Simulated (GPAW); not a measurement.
# Si K ELNES/XANES of Si on a C site in LaC2 from DFT, part 2 of 3

What would an atomic-resolution core-loss or X-ray measurement see at and around this defect? System: Si on a C site in LaC2.

GPAW 26.7.0; X-ray absorption from dipole matrix elements to empty bands, plane-wave PAW PBE.

So far. Step 3 (Ground state of the crystal): The mesh shows no gap, so the system is treated as a metal and the core electron is put at the Fermi level (neutral cell).

## 5. Spectrum with XCH, Si atom 6

The holes are 6.6 Å apart. In GPAW the data set carries the hole's charge, so charge=0 means a charged cell and charge=-1 a neutral one. The excited electron is kept in the cell, where it fills the lowest empty states and screens the hole. After the field has converged, empty bands are computed with the density fixed and the dipole matrix elements are summed.

The absorber has 1 C at 1.71 Å (terminal; the defect atom itself).

Contents of xas.py:

```python
import numpy as np
from ase import Atoms
from ase.parallel import parprint, paropen
from gpaw import GPAW, PW, FermiDirac, Mixer, MixerDif, setup_paths
from gpaw.test import gen
setup_paths.insert(0, '.')
gen('Si', name='fch1s', xcname='PBE', corehole=(1, 0, 1), write_xml=True)
from gpaw.mpi import world
world.barrier()

atoms = Atoms('La5SiC9',
    cell=[[0, 0, -6.572],
     [1.967, 5.901, -3.286],
     [5.901, -1.967, -3.286]],
    scaled_positions=[[0.930495, 0, 0],
     [0.2129057, 0.4038899, 0.2002519],
     [0.6167956, 0.2002519, 0.5961101],
     [0.4131577, 0.7997481, 0.4038899],
     [0.8170476, 0.5961101, 0.7997481],
     [0.3266518, 0, 0],
     [0.6150781, 0.4002954, 0.1972178],
     [0.0153734, 0.1972178, 0.5997046],
     [0.8122958, 0.8027822, 0.4002954],
     [0.2125912, 0.5997046, 0.8027822],
     [0.5863031, 0, 0],
     [0.8091423, 0.4023146, 0.2006801],
     [0.2114568, 0.2006801, 0.5976854],
     [0.0098223, 0.7993199, 0.4023146],
     [0.4121369, 0.5976854, 0.7993199]],
    pbc=True)
atoms.calc = calc = GPAW(legacy_gpaw=True, mode=PW(400, force_complex_dtype=True), xc='PBE', setups={5: 'fch1s'},
    kpts={'size': (3, 3, 3), 'gamma': True}, occupations=FermiDirac(0.1),
    charge=-1, mixer=Mixer(0.1, 5, 50), maxiter=150,
    convergence={'density': 0.0001, 'eigenstates': 1e-6}, txt='scf.txt')
energy = atoms.get_potential_energy() + calc.get_reference_energy()
ef = calc.get_fermi_level()
out = dict(energy=energy, fermi=ef, forces=atoms.get_forces().tolist())
parprint(f'all-electron energy {energy:.4f} eV, Fermi level {ef:.4f} eV')
ev = np.array([[calc.get_eigenvalues(k, s) for k in range(len(calc.get_ibz_k_points()))] for s in range(calc.get_number_of_spins())])
out['homo'], out['lumo'], out['counts'] = ev[ev < ef].max(), ev[ev > ef].min(), sorted(set((ev < ef).sum((0, 2)).tolist()))
out['filled'] = (ev[:, 0] < ef).sum(1).tolist()

from ase.units import Ha
from gpaw.xas import dipole_matrix_elements
nb = int(calc.get_number_of_electrons() / 2) + 145
top, nb = nb, nb + 8 + nb // 12
nscf = calc.fixed_density(kpts={'size': (4, 4, 4), 'gamma': True}, nbands=nb,
    convergence={'bands': top, 'eigenstates': 5e-3}, maxiter=60, txt='nscf.txt')
cell = atoms.cell.array
ops = [cell.T @ U.T @ np.linalg.inv(cell.T) for U in nscf.wfs.kd.symmetry.op_scc]
E = np.arange(-6, 28, 0.1)
fwhm = np.interp(E, [4, 25], [0.9, 3.5])
Y, X, zero, highest = 0, 0, 1e9, 1e9
for spin in range(nscf.get_number_of_spins()):
    wfs = nscf.wfs
    mine = wfs.bd.get_slice()  # this rank's bands
    A = dipole_matrix_elements(wfs.setups[5])
    eps = np.zeros((wfs.kd.nibzkpts, nb))
    d = np.zeros((3, A.shape[1], wfs.kd.nibzkpts, nb), complex)
    for kpt in wfs.kpt_u:
        if kpt.s == spin and 5 in kpt.P_ani:
            eps[kpt.k, mine] = kpt.eps_n * Ha
            d[:, :, kpt.k, mine] = (kpt.weight * wfs.nspins / 2) ** 0.5 * np.inner(A, kpt.P_ani[5])
    world.sum(eps)
    world.sum(d)
    T = np.einsum('amkn,bmkn->abkn', d, d.conj()).real
    T = sum(np.einsum('ai,ijkn,bj->abkn', R, T, R) for R in ops) / len(ops)
    empty = eps > ef
    zero, highest = min(zero, eps[empty].min()), min(highest, eps[:, top - 1].min())
    lines = [(eps, T, empty)] if spin == 0 else lines + [(eps, T, empty)]
for eps, T, empty in lines:
    f = np.einsum('aakn->akn', T).reshape(3, -1)
    x = eps.ravel() - zero
    w = np.interp(x, E, fwhm) / 2.35482
    g = np.exp(-0.5 * ((E[:, None] - x) / w) ** 2) / (w * (2 * np.pi) ** 0.5)
    Y = Y + (f * empty.ravel()) @ g.T
    X = X + (f * ~empty.ravel()) @ g.T
out.update(E=E.round(2).tolist(), xas=Y.tolist(), xes=X.tolist(), zero=zero, valid=highest - zero, nk=len(eps), nb=nb)
for i in range(0, len(E), 10):
    parprint(f'{E[i]:7.2f}', *(f'{v:10.3e}' for v in Y[:, i]))
import json
with paropen('out.json', 'w') as f:
    json.dump(out, f)
```

Launch:

```sh
> OMP_NUM_THREADS=1 mpirun -n 4 gpaw python xas.py
```

Numbers of over 12 decimals in the logs are rounded to 6 here.

Log:

```text
Input parameters:
  charge: -1
  convergence: {density: 0.0001,
                eigenstates: 1e-06}
  kpts: {gamma: True,
         size: (3, 3, 3)}
  maxiter: 150
  mixer: {backend: pulay,
          beta: 0.1,
          method: separate,
          nmaxold: 5,
          weight: 50}
  mode: {ecut: 400.0,
         force_complex_dtype: True,
         name: pw}
  occupations: {fixmagmom: False,
                name: fermi-dirac,
                width: 0.1}
  setups: {5: fch1s}
  xc: PBE

Initialize ...

[... PAW data sets ...]

Reference energy: -1170839.203349  # eV

Spin-paired calculation

[... convergence settings ...]
Symmetries present (total): 1
  [... symmetry matrices ...]

27 k-points: 3 x 3 x 3 Monkhorst-Pack grid
14 k-points in the irreducible part of the Brillouin zone
       k-points in crystal coordinates                weights
   0:     0.00000000    0.00000000    0.00000000          1/27
   1:     0.00000000    0.00000000    0.33333333          2/27
   2:     0.00000000    0.33333333   -0.33333333          2/27
   3:     0.00000000    0.33333333    0.00000000          2/27
   4:     0.00000000    0.33333333    0.33333333          2/27
   5:     0.33333333   -0.33333333   -0.33333333          2/27
   6:     0.33333333   -0.33333333    0.00000000          2/27
   7:     0.33333333   -0.33333333    0.33333333          2/27
   8:     0.33333333    0.00000000   -0.33333333          2/27
   9:     0.33333333    0.00000000    0.00000000          2/27
          ...
  13:     0.33333333    0.33333333    0.33333333          2/27

Wave functions: Plane wave expansion
  Cutoff energy: 400.000 eV
  Number of coefficients (min, max): 4599, 4636
  Pulay-stress correction: 0.000000 eV/Ang^3 (de/decut=0.000000)
  Using FFTW library
  Wavefunction extrapolation:
    Improved wavefunction reuse through dual PAW basis

Occupation numbers: Fermi-Dirac:
  width: 0.1000  # eV

Eigensolver
   Davidson(niter=2)

Densities:
  Coarse grid: 32*35*35 grid
  Fine grid: 64*70*70 grid
  Total Charge: 0.000000

Density mixing:
  Method: separate
  Backend: pulay
  Linear mixing parameter: 0.1
  old densities: 5
  Width of damping distribution: 1.1
  Damping of long wavelength oscillations: 50

[... Hamiltonian set-up ...]
Number of atoms: 15
Number of atomic orbitals: 140
Number of bands in calculation: 62
Number of valence electrons: 96
Bands to converge: occupied

... initialized

Initializing position-dependent things.

Density initialized from atomic densities
Creating initial wave functions:
  62 bands from LCAO basis set

       Si          C
             La  C
       C
                 C
             C     La  C
       La
             C   La    C
                   C

                       La

Atomic positions and initial magnetic moments

Positions:
   0 La     0.000000    0.000000   -6.115213    ( 0.0000,  0.0000,  0.0000)
   1 La     1.976138    1.989459   -3.384426    ( 0.0000,  0.0000,  0.0000)
   2 La     3.911541    0.009138   -6.670426    ( 0.0000,  0.0000,  0.0000)
   3 La     3.956459    3.924862   -6.670427    ( 0.0000,  0.0000,  0.0000)
   4 La     5.891862    1.944541   -9.956427    ( 0.0000,  0.0000,  0.0000)
   5 Si     0.000000    0.000000   -2.146756    ( 0.0000,  0.0000,  0.0000)
   6 C      1.951163    1.974216   -6.005722    ( 0.0000,  0.0000,  0.0000)
[...]
12 C      3.921679    0.008566   -4.013123    ( 0.0000,  0.0000,  0.0000)
  13 C      3.946321    3.925434   -4.013123    ( 0.0000,  0.0000,  0.0000)
  14 C      5.892434    1.954679   -7.299123    ( 0.0000,  0.0000,  0.0000)

Unit cell:
           periodic     x           y           z      points  spacing
  1. axis:    yes    0.000000    0.000000   -6.572000    32     0.1645
  2. axis:    yes    1.967000    5.901000   -3.286000    35     0.1777
  3. axis:    yes    5.901000   -1.967000   -3.286000    35     0.1777

  Lengths:   6.572000   7.034820   7.034820
  Angles:   77.397421  62.153455  62.153455

Effective grid spacing dv^(1/3) = 0.1865

iter:   1  -137.771292
iter:   2  -130.737207   +0.29  -0.83
iter:   3  -123.531449   +0.60  -0.92
iter:   4  -123.976975   -0.16  -1.30
iter:   5  -123.741376   -0.18  -1.26
iter:   6  -124.666623   +0.16  -1.40
iter:   7  -123.448076   -0.52  -1.46
iter:   8  -123.477487   -1.02  -2.13
iter:   9  -123.501674   -1.47  -2.24
iter:  10  -123.501424c  -1.31  -2.31
iter:  11  -123.487927c  -2.14  -2.29
iter:  12  -123.497160c  -1.97  -2.59
iter:  13  -123.488957c  -2.33  -2.55
iter:  14  -123.489331c  -2.98  -3.04
iter:  15  -123.489537c  -3.27  -3.18
iter:  16  -123.489662c  -3.41  -3.25
iter:  17  -123.489775c  -3.69  -3.45
iter:  18  -123.489740c  -3.95  -3.58
iter:  19  -123.489764c  -4.22  -3.68
iter:  20  -123.489791c  -4.47  -3.92
iter:  21  -123.489798c  -4.70  -3.97
iter:  22  -123.489798c  -4.89  -4.06c
iter:  23  -123.489802c  -5.12  -4.26c
iter:  24  -123.489808c  -5.34  -4.30c
iter:  25  -123.489809c  -5.56  -4.41c
iter:  26  -123.489808c  -5.74  -4.45c
iter:  27  -123.489811c  -5.94  -4.63c
iter:  28  -123.489811c  -6.10c -4.84c

Converged after 28 iterations.

Dipole moment: (0.000002, -0.000000, -13.459335) |e|*Ang

Energy contributions relative to reference atoms: (reference = -1170839.203349)

Kinetic:       +174.520266
Potential:     -162.095792
External:        +0.000000
XC:            -132.263787
Entropy (-ST):   -0.126442
Local:           -3.587277
SIC:             +0.000000
--------------------------
Free energy:   -123.553032
Extrapolated:  -123.489811

Showing only first 2 kpts
 Kpt  Band  Eigenvalues  Occupancy
  0    46      8.52444    1.99988
  0    47      9.14137    1.94571
  0    48      9.28370    1.79239
  0    49      9.32092    1.71226

  1    46      8.34786    1.99998
  1    47      8.90951    1.99452
  1    48      9.59349    0.56090
[...]
Fermi level: 9.49926

No gap
No difference between direct/indirect transitions

Forces in eV/Ang:
  0 La    0.00001    0.00001   -0.58465
  1 La   -0.23138   -0.20484    0.26668
  2 La    0.20484   -0.23139    0.26664
  3 La   -0.20484    0.23138    0.26665
  4 La    0.23137    0.20485    0.26668
  5 Si    0.00003    0.00000   -1.34021
  6 C     0.03935    0.00974   -0.13408
[...]
12 C    -0.16847    0.14479    0.12442
 13 C     0.16850   -0.14476    0.12439
 14 C    -0.14467   -0.16835    0.12472
Scalar-relativistic atomic PBE calculation for Si (Silicon, Z=14)
Core hole in 1s state (1s occupation: 1.0)
450 radial gridpoints.
|------------------------------------------------|
|------------------------------------------------|
[... the atom generator's iteration count ...]

Energy contributions:
-------------------------
Kinetic:     +221.745190
XC:           -16.785200
Potential:   -426.372331
-------------------------
Total:       -221.412342

state      eigenvalue         ekin         rmax
-----------------------------------------------
1s^1.0 :   -71.206846    96.114624        0.072
2s^2.0 :    -6.491723    14.943914        0.433
2p^6.0 :    -4.995075    14.633345        0.356
3s^2.0 :    -0.832019     2.235437        1.584
3p^2.0 :    -0.528006     1.735896        1.752
-----------------------------------------------
(units: Bohr and Hartree)

Generating PAW setup
Kinetic energy of the core from tauc = 214.240136
Cutoffs:
rc(s)=2.000
rc(p)=2.000
rc(d)=2.000
rc(vbar)=1.800
rc(comp)=2.000
rc(nct)=2.000

Kinetic energy of the core states: 213.802523
Charge: 1.0
Core electrons: 9.0
Valence electrons: 4.0
Pseudo-core charge: 0.074419
Shape function alpha=2.500
Pseudo-electron charge 4.463919
state    eigenvalue         norm
--------------------------------
3s(2) :    -0.832019     1.189601
*s    :     0.167981
3p(2) :    -0.528006     1.005149
*p    :     0.471994
*d    :     0.000000
--------------------------------

Diagonalizing with gridspacing h=0.050

state   all-electron     PAW
-------------------------------
3s:      -0.832019    -0.832268
3p:      -0.528006    -0.528057
*d:                   -0.145245
*f:                   -0.019937
-------------------------------
all-electron energy -1170962.6932 eV, Fermi level 9.4993 eV
[...]
25.00  4.305e-06  4.305e-06  4.827e-06
  26.00  3.891e-06  3.892e-06  4.548e-06
  27.00  3.399e-06  3.402e-06  4.341e-06
```

The job ended after 2.4 min (4 MPI ranks of Intel Xeon 6975P-C (Granite Rapids), shared host; peak memory 0.62 GiB; 9.4 min of CPU time).

The Si K spectrum, Si atom 6, excited-electron core hole (neutral cell) (energy from the lowest empty level; intensity scaled to a mean of 1 over the first 20 eV):

| E (eV) | isotropic | ε ∥ x | ε ∥ z |
| --- | --- | --- | --- |
| -2.0 | 0.00 | 0.00 | 0.00 |
| -0.5 | 0.10 | 0.15 | 0.01 |
| 1.0 | 0.94 | 1.31 | 0.19 |
| 2.5 | 0.60 | 0.66 | 0.48 |
| 4.0 | 1.31 | 1.84 | 0.25 |
| 5.5 | 1.45 | 1.79 | 0.78 |
| 7.0 | 1.07 | 1.13 | 0.95 |
| 8.5 | 0.74 | 0.78 | 0.66 |
| 10.0 | 0.66 | 0.72 | 0.54 |
| 11.5 | 0.89 | 0.87 | 0.95 |
| 13.0 | 1.41 | 1.01 | 2.22 |
| 14.5 | 1.36 | 0.75 | 2.58 |
| 16.0 | 0.89 | 0.58 | 1.50 |
| 17.5 | 0.79 | 0.74 | 0.89 |
| 19.0 | 0.95 | 0.95 | 0.94 |
| 20.5 | 1.12 | 1.15 | 1.05 |
| 22.0 | 1.18 | 1.22 | 1.08 |

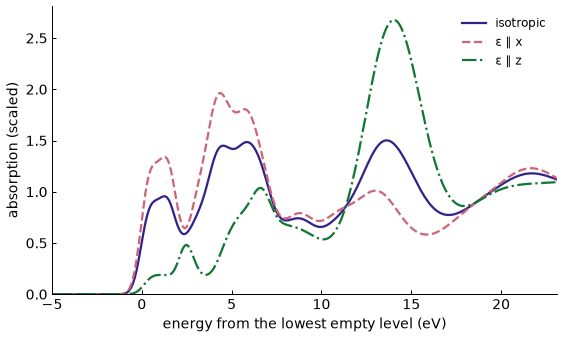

The Si K edge, Si atom 6, excited-electron core hole (neutral cell): main maxima at 4.5, 5.9 and 13.6 eV.

Main maxima below 22 eV (height): 1.3 eV (0.96), 4.5 eV (1.45), 5.9 eV (1.48), 13.6 eV (1.50) and 21.7 eV (1.18). A K edge sees empty p states on the absorber.

The total-energy difference is 1849.95 eV. One term is added: -14.97 eV, since the hole is spin-paired here and a spin-polarised one costs that much less in the free atom (computed apart). The photon energy is then 1834.98 eV. The tabulated edge of the element is 1839 eV. The functional leaves an error of a few eV in such absolute values.

## 6. Reference energy of the cell

The absorbing element, whose data set is made anew, changes for the next run, so it gets a reference energy of its own.

Contents of scf.py:

```python
import numpy as np
from ase import Atoms
from ase.parallel import parprint, paropen
from gpaw import GPAW, PW, FermiDirac, Mixer, MixerDif, setup_paths
from gpaw.test import gen
setup_paths.insert(0, '.')
gen('C', name='nch1s', xcname='PBE', corehole=(1, 0, 0), write_xml=True)
from gpaw.mpi import world
world.barrier()

atoms = Atoms('La5SiC9',
    cell=[[0, 0, -6.572],
     [1.967, 5.901, -3.286],
     [5.901, -1.967, -3.286]],
    scaled_positions=[[0.930495, 0, 0],
     [0.2129057, 0.4038899, 0.2002519],
     [0.6167956, 0.2002519, 0.5961101],
     [0.4131577, 0.7997481, 0.4038899],
     [0.8170476, 0.5961101, 0.7997481],
     [0.3266518, 0, 0],
     [0.6150781, 0.4002954, 0.1972178],
     [0.0153734, 0.1972178, 0.5997046],
     [0.8122958, 0.8027822, 0.4002954],
     [0.2125912, 0.5997046, 0.8027822],
     [0.5863031, 0, 0],
     [0.8091423, 0.4023146, 0.2006801],
     [0.2114568, 0.2006801, 0.5976854],
     [0.0098223, 0.7993199, 0.4023146],
     [0.4121369, 0.5976854, 0.7993199]],
    pbc=True)
atoms.calc = calc = GPAW(legacy_gpaw=True, mode=PW(400, force_complex_dtype=True), xc='PBE', setups={10: 'nch1s'},
    kpts={'size': (3, 3, 3), 'gamma': True}, occupations=FermiDirac(0.1),
    charge=0, mixer=Mixer(0.1, 5, 50), maxiter=150,
    convergence={'density': 0.0001, 'eigenstates': 1e-6}, txt='scf.txt')
energy = atoms.get_potential_energy() + calc.get_reference_energy()
ef = calc.get_fermi_level()
out = dict(energy=energy, fermi=ef, forces=atoms.get_forces().tolist())
parprint(f'all-electron energy {energy:.4f} eV, Fermi level {ef:.4f} eV')
ev = np.array([[calc.get_eigenvalues(k, s) for k in range(len(calc.get_ibz_k_points()))] for s in range(calc.get_number_of_spins())])
out['homo'], out['lumo'], out['counts'] = ev[ev < ef].max(), ev[ev > ef].min(), sorted(set((ev < ef).sum((0, 2)).tolist()))
out['filled'] = (ev[:, 0] < ef).sum(1).tolist()
import json
with paropen('out.json', 'w') as f:
    json.dump(out, f)
```

Launch:

```sh
> OMP_NUM_THREADS=1 mpirun -n 4 gpaw python scf.py
```

Log:

```text
Input parameters:
  convergence: {density: 0.0001,
                eigenstates: 1e-06}
  kpts: {gamma: True,
         size: (3, 3, 3)}
  maxiter: 150
  mixer: {backend: pulay,
          beta: 0.1,
          method: separate,
          nmaxold: 5,
          weight: 50}
  mode: {ecut: 400.0,
         force_complex_dtype: True,
         name: pw}
  occupations: {fixmagmom: False,
                name: fermi-dirac,
[...]
2s(2) :    -0.505334     1.046026
*s    :     0.494666
2p(2) :    -0.194204     0.955972
*p    :     0.805796
*d    :     0.000000
--------------------------------

Diagonalizing with gridspacing h=0.050

state   all-electron     PAW
-------------------------------
2s:      -0.505334    -0.505970
2p:      -0.194204    -0.194948
*d:                    0.044948
*f:                    0.074429
-------------------------------
all-electron energy -1172812.6430 eV, Fermi level 9.3538 eV
[key lines of the parts left out:]
Converged after 26 iterations.
Dipole moment: (0.000003, 0.000001, -13.422094) |e|*Ang
Free energy:   -112.099580
Fermi level: 9.35380
```

Wall time 38 s (4 MPI ranks); peak memory 0.34 GiB; 2.5 min of CPU time.

Reference energy: -1172812.643 eV with the cores included.

## 7. Spectrum with XCH, C atom 11

The holes are 6.6 Å apart. The excited electron is kept in the cell, where it fills the lowest empty states and screens the hole. After the field has converged, empty bands are computed with the density fixed and the dipole matrix elements are summed.

The absorber has 1 Si at 1.71 Å (terminal; 1.7 Å from the defect atom).

xas.py: that of step 5 with these lines changed.

```diff
@@ -6,3 +6,3 @@
 setup_paths.insert(0, '.')
-gen('Si', name='fch1s', xcname='PBE', corehole=(1, 0, 1), write_xml=True)
+gen('C', name='fch1s', xcname='PBE', corehole=(1, 0, 1), write_xml=True)
 from gpaw.mpi import world
@@ -30,3 +30,3 @@
     pbc=True)
-atoms.calc = calc = GPAW(legacy_gpaw=True, mode=PW(400, force_complex_dtype=True), xc='PBE', setups={5: 'fch1s'},
+atoms.calc = calc = GPAW(legacy_gpaw=True, mode=PW(400, force_complex_dtype=True), xc='PBE', setups={10: 'fch1s'},
     kpts={'size': (3, 3, 3), 'gamma': True}, occupations=FermiDirac(0.1),
@@ -56,3 +56,3 @@
     mine = wfs.bd.get_slice()  # this rank's bands
-    A = dipole_matrix_elements(wfs.setups[5])
+    A = dipole_matrix_elements(wfs.setups[10])
     eps = np.zeros((wfs.kd.nibzkpts, nb))
@@ -60,5 +60,5 @@
     for kpt in wfs.kpt_u:
-        if kpt.s == spin and 5 in kpt.P_ani:
+        if kpt.s == spin and 10 in kpt.P_ani:
             eps[kpt.k, mine] = kpt.eps_n * Ha
-            d[:, :, kpt.k, mine] = (kpt.weight * wfs.nspins / 2) ** 0.5 * np.inner(A, kpt.P_ani[5])
+            d[:, :, kpt.k, mine] = (kpt.weight * wfs.nspins / 2) ** 0.5 * np.inner(A, kpt.P_ani[10])
     world.sum(eps)
```

Launch:

```sh
> OMP_NUM_THREADS=1 mpirun -n 4 gpaw python xas.py
```

Log:

```text
Input parameters:
  charge: -1
  convergence: {density: 0.0001,
                eigenstates: 1e-06}
  kpts: {gamma: True,
         size: (3, 3, 3)}
  maxiter: 150
  mixer: {backend: pulay,
          beta: 0.1,
          method: separate,
          nmaxold: 5,
          weight: 50}
  mode: {ecut: 400.0,
         force_complex_dtype: True,
         name: pw}
  occupations: {fixmagmom: False,
[...]
*p    :     0.215906
*d    :     0.000000
--------------------------------

Diagonalizing with gridspacing h=0.050

state   all-electron     PAW
-------------------------------
2s:      -1.099219    -1.100079
2p:      -0.784094    -0.785584
*d:                   -0.070724
*f:                   -0.014625
-------------------------------
all-electron energy -1172524.7561 eV, Fermi level 9.5554 eV
[...]
26.00  1.677e-04  1.675e-04  2.247e-04
  27.00  1.710e-04  1.701e-04  2.115e-04
[key lines of the parts left out:]
Converged after 29 iterations.
Dipole moment: (0.000007, -0.000007, -13.540025) |e|*Ang
Free energy:   -128.580794
Fermi level: 9.55542
```

The job ended after 2.4 min (4 MPI ranks; peak memory 0.64 GiB; 9.4 min of CPU time).

The C K spectrum, C atom 11, excited-electron core hole (neutral cell) (energy from the lowest empty level; intensity scaled to a mean of 1 over the first 20 eV):

| E (eV) | isotropic | ε ∥ x | ε ∥ z |
| --- | --- | --- | --- |
| -2.0 | 0.00 | 0.00 | 0.00 |
| -0.5 | 0.06 | 0.08 | 0.02 |
| 1.0 | 0.57 | 0.74 | 0.22 |
| 2.5 | 1.12 | 0.97 | 1.42 |
| 4.0 | 2.14 | 2.74 | 0.94 |
| 5.5 | 1.70 | 2.26 | 0.56 |
| 7.0 | 1.26 | 1.60 | 0.57 |
| 8.5 | 0.77 | 0.56 | 1.20 |
| 10.0 | 0.81 | 0.55 | 1.32 |
| 11.5 | 0.59 | 0.60 | 0.56 |
| 13.0 | 0.81 | 0.89 | 0.65 |
| 14.5 | 1.01 | 0.68 | 1.66 |
| 16.0 | 0.81 | 0.48 | 1.48 |
| 17.5 | 0.65 | 0.60 | 0.76 |
| 19.0 | 0.82 | 0.93 | 0.60 |
| 20.5 | 0.90 | 1.07 | 0.57 |
| 22.0 | 0.74 | 0.79 | 0.64 |

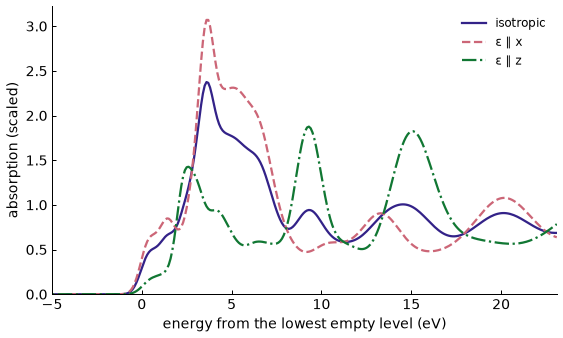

The C K edge, C atom 11, excited-electron core hole (neutral cell): main maxima at 3.6, 9.3 and 14.5 eV.

Main maxima below 22 eV (height): 3.6 eV (2.37), 9.3 eV (0.94), 14.5 eV (1.01) and 20.1 eV (0.91). 

The total-energy difference is 287.89 eV. One term is added: -6.71 eV, since the hole is spin-paired here and a spin-polarised one costs that much less in the free atom (computed apart). The photon energy is then 281.18 eV. The functional leaves an error of a few eV in such absolute values.

[end of part 2 of 3]

[Banner, clock and machine lines of the logs are left out without a mark of their own.]

[Logs are printed without paths, hosts, clocks, repeated set-up lines and the standing remarks that a program may print on its own settings, such as how far it seeks lower states.]

[Hosts, paths, dates, database ids (printed as entryN), source tags and the programs' standing remarks are cut or masked in the printed files.]

[Lists of maxima count a maximum above −3 eV only where it reaches 4 % of the highest in the window and stands out from its surroundings by 2 % of it (1.5 % where it reaches 55 %); shoulders and weaker maxima are passed over, and of the rest the first, up to two pre-edge ones and the few strongest are named.]
